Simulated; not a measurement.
# V_Br in LiBr (Fm-3m), charge 0, part 2 of 2

Wanted: the geometry of V_Br at charge 0 in LiBr (Fm-3m), and the states that it brings. We take a cell of 32 host atoms with 1 Br taken out.

Plane-wave PAW DFT, PBE; relaxation and single points of a defect supercell.

So far: Set-up; Relaxation, PBE.

## (3) Single point on the relaxed structure

Level of this step: plane-wave PAW DFT, PBE; single point of a neutral defect supercell on the structure relaxed with PBE.

This run also reports how far each state near the gap is spread, and the spin density at the nuclei.

q0_M1.point/input.yaml

```yaml
crystal:
  checkpoint: "../q0_M1.relax_smeared.run"
  host: checkpoint
basis:
  ecutwfc: 420
  xc_grid: 2
hamiltonian:
  xc: pbe
kpoints:
  mp_grid: { grid: [1, 1, 1] }
magnetization:
  spin_polarized: true
  initial_magnetization: 1
  spin_locking: { lock_magnetization: hard }
scf:
  occupations: { method: fermi_dirac, width: 0.01 }
  max_iter: 100
output:
  forces: true
  eigenvalues: true
  charged_corrections:
    epsilon: 3.56
    static_epsilon: 12.63
    defect_position: [0.5, 0.5, 0.5]
  eigenstates: { localisation: true }
  populations: true
  efg: {}
  band_densities: [{ bands: [v1, v1] }, { bands: [c1, c1] }]
  write_density: true
  write_potential: true
  volumetric_format: npy
checkpoint:
  read: "../q0_M1.relax_smeared.run"
  write: "../q0_M1.point.run"
  compress: false
  write_wavefunctions: false
  write_every: 100000
```

Started as:

```
$ dft run input.yaml --threads 4 --pin off --max-ram 7536MiB --backend cpu --events-out ev --progress --plain --runs-dir out
```

Numbers of over 12 decimals in the logs are rounded to 6 here.

Log:

```text
[...]
crystal.checkpoint: the structure is that of <dir>, a `relax` run, at its step 3: its result, under pbe at a charge of 0 e; 31 atoms read, 0 with a starting moment; crystal.structure_sha256 for this input is
[...]
Crystal: 31 atoms, lattice volume = 668.729 Å³
Basis set: ecut = 420 eV, 13067 PW (Γ), exchange–correlation on 128×128×128 points (8 copies of the dense FFT grid, shifted against one another)
Bands: 108, of which v1, the nominal top of the filled ones, is band 77 counted from 1 (76 counted from 0)
Symmetry: 1 space group operations
[...]
k-points: 1
[...]
Stability of the state it starts from, as read at its close in the collinear treatment: not read negative (Ritz values of 1 − χ₀K, real part plus size of imaginary part, from 1.0 to 1.1, by its mixing steps under no symmetry); [...]
Starting moments: Σ|m| = 1 μB on 31 of 31 sites; this step starts from the density that it was given
[...]
SCF iter   1: F=—  HF=-45067.998779 eV  |F-HF|=—  |Δ(HF+E_count)|=         —  Δρ=3.16e-7 (↑3.16e-7 ↓3.12e-7)  dr2=3.69e-9  dr2_m=9.04e-11  M=1.000 μB ∫|m|=1.039 μB  β_m=0.30  ethr=7.64e-12  ⟨swp⟩=5.5  Hψ=528  notcnv=0
[...]
SCF iter   2: F=-45067.998779 eV  HF=-45067.998779 eV  |F-HF|=4.44e-10  |Δ(HF+E_count)|=  5.09e-11  Δρ=2.38e-7 (↑2.38e-7 ↓2.28e-7)  dr2=2.02e-9  dr2_m=5.07e-11  M=1.000 μB ∫|m|=1.039 μB  ethr=2.41e-12  ⟨swp⟩=6.0  Hψ=895  notcnv=0
SCF 1 converged in 2 iterations: F = -45067.998779 eV  dr2 = 2.02e-9
[...]
SCF converged after 2 iterations
[...]
Magnetization: 1.0000 μB (77.0000 up, 76.0000 down)
Absolute magnetization: 1.0416 μB (∫|ρ↑−ρ↓|, with the PAW one-centre terms)
[...]
Per-site moments (μB) at R_I (Å): [(0.000388975, 1.135160), (0.0072473, 1.135763), (0.000388223, 1.133517), [... 28 left out ...]
Free energy (F): -45067.998779 eV
[...]
Internal energy: -45067.998779 eV  (E = F + TS)
E sigma→0 (E₀):  -45067.998779 eV
Fermi energy:    5.510736 (↑ 6.083716, ↓ 3.727765) eV
[...]
--- Forces (eV/Å), atoms counted from 1 ---
  atom   1  Li    -0.00012423     0.00303355     0.00263646
  atom   2  Li    -0.00140113    -0.00119230     0.00116658
  [... 3 atoms left out ...]
  atom   6  Li    -0.00173998    -0.00131370     0.00046437
  atom   7  Li     0.00292995    -0.00101863    -0.00008182
  [... 2 atoms left out ...]
  atom  10  Li     0.00732735    -0.00116139    -0.00023801
  [... 1 atom left out ...]
  atom  12  Li    -0.00041976     0.00212849     0.00044244
  [... 2 atoms left out ...]
  atom  15  Li    -0.00239772    -0.00084242    -0.00090423
  atom  16  Li     0.00031328    -0.00145487     0.00042979
  [... 3 atoms left out ...]
  atom  20  Br     0.00214625     0.00022396     0.00384976
  [... 1 atom left out ...]
  atom  22  Br    -0.00218674     0.00050908     0.00158700
  [... 6 atoms left out ...]
  atom  29  Br    -0.00208704     0.00204855    -0.00222094
  atom  30  Br    -0.00265833    -0.00255988    -0.00029068
  [... 1 atom left out ...]
  max |Σ_I F_I| component: 2.47e-6 eV/Å
--- PAW observables at the nuclei: V_zz in 10²¹ V/m², potentials from the cell's mean, atoms counted from 1 ---
  [... 10 lines on atoms farther from the defect left out ...]
  atom   6  Li V_zz =    +0.019537   η = 0.0079   by run symmetry: allowed
            electrostatic potential = -165.299521 V   contact ρ = 94.284014 e/Å³   contact ρ_s (e/Å³): all electrons +0.077868, valence +0.072870
  atom   7  Li V_zz =    +0.021301   η = 0.0673   by run symmetry: allowed
[...]
atom  10  Li V_zz =    +0.019649   η = 0.0474   by run symmetry: allowed
[...]
atom  12  Li V_zz =    +0.020722   η = 0.0096   by run symmetry: allowed
[...]
atom  15  Li V_zz =    +0.021591   η = 0.0194   by run symmetry: allowed
[...]
atom  16  Li V_zz =    +0.021884   η = 0.0383   by run symmetry: allowed
[...]
atom  20  Br V_zz =    +1.739419   η = 0.3469   by run symmetry: allowed
[...]
atom  22  Br V_zz =    +1.707148   η = 0.3498   by run symmetry: allowed
[...]
atom  29  Br V_zz =    +1.639354   η = 0.3042   by run symmetry: allowed
[...]
atom  30  Br V_zz =    +1.699910   η = 0.3316   by run symmetry: allowed
[...]
--- Band table (eV) ---
[...]
--- Löwdin populations: 31 sites ---
  site symbol       q [e]    m [muB]
     0     Li      2.3922     0.0017
     1     Li      2.3912     0.0038
  [... 3 atoms left out ...]
     5     Li      2.4524     0.1027
     6     Li      2.4525     0.1029
  [... 2 atoms left out ...]
     9     Li      2.4507     0.0997
  [... 1 atom left out ...]
    11     Li      2.4527     0.1030
  [... 2 atoms left out ...]
    14     Li      2.4519     0.1017
    15     Li      2.4517     0.1015
  [... 3 atoms left out ...]
    19     Br      7.5483     0.0115
  [... 1 atom left out ...]
    21     Br      7.5484     0.0115
  [... 6 atoms left out ...]
    28     Br      7.5483     0.0114
    29     Br      7.5483     0.0114
  [... 1 atom left out ...]
  spilling = 0.007314 (of n_electrons = 153.000000)
--- Band densities, each state counted as filled ---
  window                                       electrons  max residual (eV)  cut levels
  bands: [v1, v1]                    1.000000 + 1.000000             1.5e-4           0
  bands: [c1, c1]                    1.000000 + 1.000000             1.2e-4           0
```

It took 4.1 s on 4 threads of Intel Xeon 6975P-C (Granite Rapids), shared host; peak memory 0.85 GiB; 14 s of CPU time.

States next to the filling edge at the first k-point, on the run's own zero (eigenstates.tsv). The participation number counts the atoms that a state is spread over, of 31; bands count from 0.

| spin | band | energy (eV) | occupation | participation | largest share on | share |
| --- | --- | --- | --- | --- | --- | --- |
| down | 70 | 1.353 | 1.00 | 7.4 | Br24 | 0.18 |
| down | 71 | 1.362 | 1.00 | 12.7 | Br18 | 0.11 |
| down | 72 | 1.363 | 1.00 | 12.7 | Br22 | 0.11 |
| down | 73 | 1.566 | 1.00 | 16.8 | Br25 | 0.11 |
| down | 74 | 1.567 | 1.00 | 16.6 | Br19 | 0.11 |
| down | 75 | 1.567 | 1.00 | 16.6 | Br17 | 0.11 |
| down | 76 | 5.878 | 0.00 | 17.1 | Li7 | 0.09 |
| down | 77 | 7.245 | 0.00 | 21.9 | Li1 | 0.07 |
| down | 78 | 7.959 | 0.00 | 21.4 | Li1 | 0.09 |
| down | 79 | 7.992 | 0.00 | 15.8 | Li13 | 0.10 |
| down | 80 | 7.994 | 0.00 | 15.0 | Li2 | 0.13 |
| up | 71 | 1.351 | 1.00 | 12.8 | Br18 | 0.11 |
| up | 72 | 1.352 | 1.00 | 12.8 | Br29 | 0.12 |
| up | 73 | 1.561 | 1.00 | 16.7 | Br25 | 0.12 |
| up | 74 | 1.562 | 1.00 | 16.5 | Br19 | 0.11 |
| up | 75 | 1.562 | 1.00 | 16.5 | Br17 | 0.11 |
| up | 76 | 5.144 | 1.00 | 11.8 | Li7 | 0.12 |
| up | 77 | 7.024 | 0.00 | 26.3 | Li1 | 0.06 |
| up | 78 | 7.935 | 0.00 | 19.6 | Li9 | 0.10 |
| up | 79 | 7.951 | 0.00 | 15.0 | Li6 | 0.19 |
| up | 80 | 7.953 | 0.00 | 16.8 | Li10 | 0.15 |
| up | 81 | 7.954 | 0.00 | 16.5 | Li7 | 0.17 |

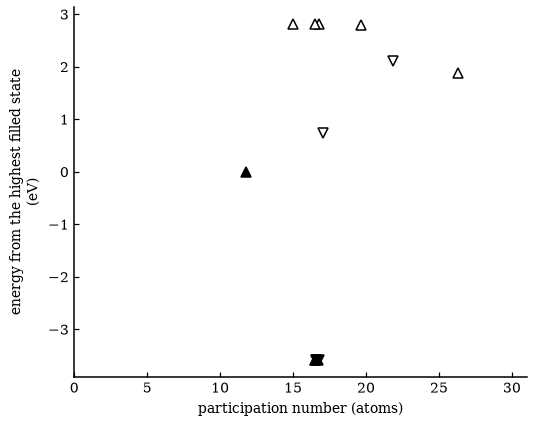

States next to the filling edge at the first k-point: energy against spread. Filled marks are occupied, open marks empty; triangles up and down are the spins.

Under PBE at the zone centre alone, the highest filled state is spin up, spread over 12 of 31 atoms, and the lowest empty one, 0.73 eV above it, is spin down, spread over 17 of 31 atoms.

Löwdin populations of the atoms near the centre, and their excess over far atoms of the same element, which can also hold differences between inequivalent host sites (the log counts sites from 0):

| atom | distance from the centre (Å) | electrons | excess |
| --- | --- | --- | --- |
| Li16 | 2.78 | 2.452 | 0.060 |
| Li15 | 2.78 | 2.452 | 0.060 |
| Li7 | 2.78 | 2.453 | 0.061 |
| Li12 | 2.79 | 2.453 | 0.061 |
| Li10 | 2.79 | 2.451 | 0.059 |
| Li6 | 2.79 | 2.452 | 0.061 |
| Br20 | 3.85 | 7.548 | -0.006 |
| Br30 | 3.85 | 7.548 | -0.006 |

The atoms' spheres hold 0.23 of the 1 μB, none over 0.03 μB.

Isotropic hyperfine couplings from the contact spin densities (Fermi contact term with core polarisation, no dipolar part), the largest:

| atom | isotope | distance from the centre (Å) | contact spin density (e/Å³) | A (MHz) |
| --- | --- | --- | --- | --- |
| Br23 | 79Br | 3.88 | 1.24 | 207.3 |
| Br24 | 79Br | 3.88 | 1.24 | 207.1 |
| Br31 | 79Br | 3.87 | 1.24 | 207.1 |
| Br28 | 79Br | 3.87 | 1.24 | 206.8 |
| Br18 | 79Br | 3.88 | 1.24 | 206.4 |
| Br27 | 79Br | 3.86 | 1.24 | 206.2 |
| Br21 | 79Br | 3.87 | 1.24 | 205.9 |
| Br20 | 79Br | 3.85 | 1.24 | 205.8 |
| Br22 | 79Br | 3.86 | 1.24 | 205.8 |
| Br26 | 79Br | 3.87 | 1.23 | 205.6 |

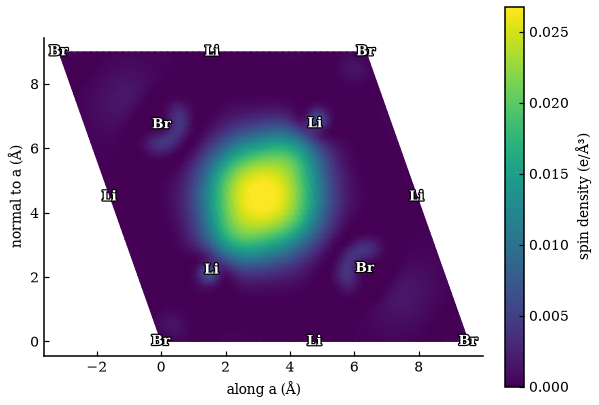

Spin density in the ac plane at fractional y = 0.500, through the centre, with atoms of Li and Br within 0.45 Å of it.

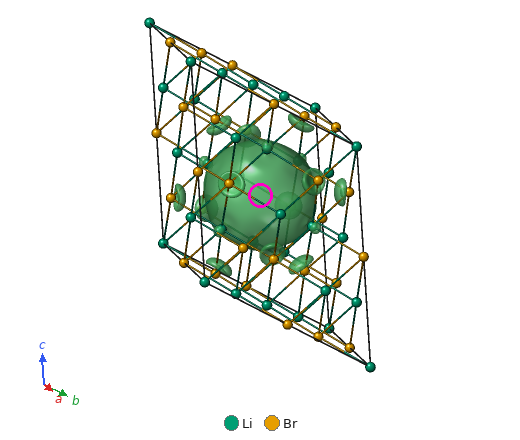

Surface of spin density = 0.0036 e/Å³, which holds about 70 % of the integral of its size. A ring marks the centre wherever it is empty. Bonds to atoms that aren't drawn are left out.

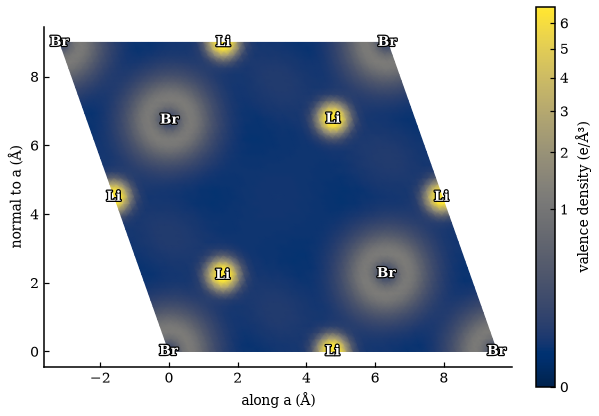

Valence density in the ac plane at fractional y = 0.500, through the centre, with atoms of Li and Br within 0.45 Å of it. It is the smooth field of the valence electrons, not physical close to the nuclei. The colour scale is stretched toward low values.

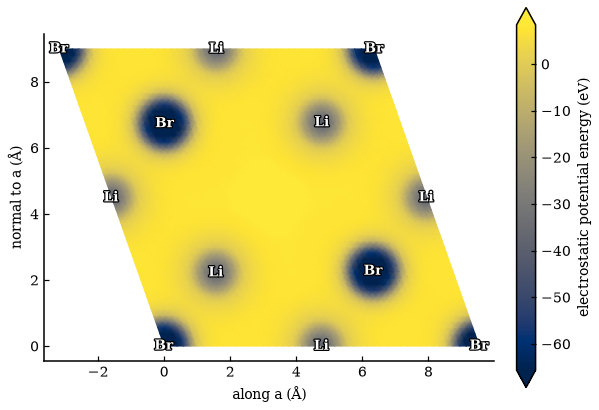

Electrostatic potential energy in the ac plane at fractional y = 0.500, through the centre, with atoms of Li and Br within 0.45 Å of it. With pseudopotentials it is smooth inside the atoms' cores, unlike the true potential.

From the caveats of place-levels on the PBE run of this state at the zone centre alone, each cut to its opening words:

- charge 0 (1 μB): its only k-point is the zone centre, where a defect's energies can be off by tenths of an eV or more

## (4) What came out

```yaml
charge: 0
total_moment: 1.00 μB, locked in the input
energy_gained_in_the_first_finished_relaxation_of_this_state_as_set_up: 0.08 eV, from the randomly displaced start
largest_displacement_from_the_ideal_sites: 0.04 Å
atoms_nearest_to_the_centre: Li 2.78, Li 2.78, Li 2.78, Li 2.79, Li 2.79, Li 2.79 Å
highest_filled_state_at_the_first_k_point: spin up, spread over 12 of 31 atoms
lowest_empty_state_at_the_first_k_point: 0.73 eV above it, spin down, spread over 17 of 31 atoms
largest_contact_hyperfine_coupling: 207 MHz (79Br, Br23)
```

In words: At charge 0 the cell relaxes by 0.08 eV from its start (a figure that depends in part on that start) in its first finished relaxation; after the last one (PBE) atoms stand up to 0.04 Å from the ideal sites; at the first k-point the highest filled state is spread over 12 of 31 atoms and the lowest empty one lies 0.73 eV above it. place-levels (PBE) holds charge 0 at 1 μB. The energy fell by 0.083 eV from the randomly displaced start; against the sites as typed, Li10 ends farthest off, by 0.04 Å, once the mean shift is taken out. Limits: sampling at the zone centre alone can move energies of charged and open-shell states by tenths of an eV or more in cells of this size; PBE makes the gap too small and tends to spread out bound carriers.

[Logs are printed without paths, hosts, clocks, repeated set-up lines and the standing remarks that a program may print on its own settings, such as how far it seeks lower states.]

[Hosts, paths, dates, database ids (printed as entryN), source tags and the programs' standing remarks are cut or masked in the printed files.]

[A defect's name tells the site on which it was built; relaxed atoms can leave that site.]

[For some hosts the program warned that the k-mesh of the response run may be too coarse for force constants and the static dielectric constant; such warnings are not shown here.]
